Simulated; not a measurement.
# HCl: crystal structure

HCl in the orthorhombic space group Cmc2₁, with a = 6.371 Å, b = 5.132 Å and c = 4.940 Å. The picture shows the structure after relaxing cell and atoms with PBEsol.

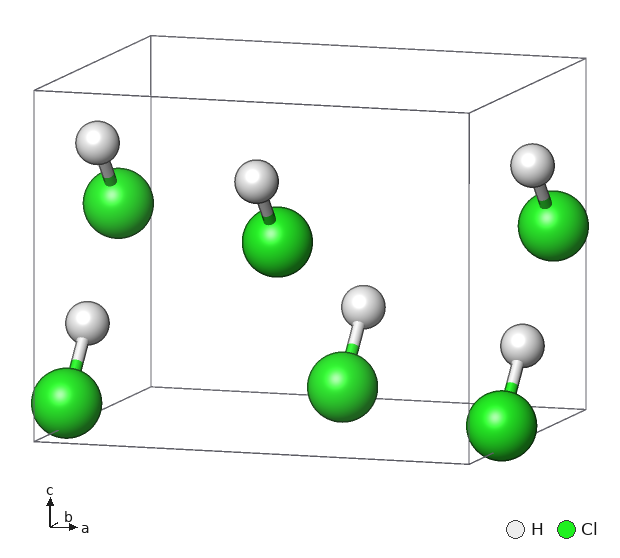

The frame is the conventional cell.

Each H has one Cl neighbour, 1.34 Å away. Each Cl is bound to one H. The bonds drawn end within small groups of atoms, which aren't bound to one another.

With 4 formula units in a cell of 161.5 Å³ the density is 1.50 g/cm³. The structure is taken as given: this run doesn't tell whether it is the form that the compound takes at room conditions.

Run time: 37 s on 4 threads of Arm Neoverse V2, shared host (cell relaxation, PBEsol, HCl, 4 atoms, k-mesh 6×6×4, cutoff 420 eV).
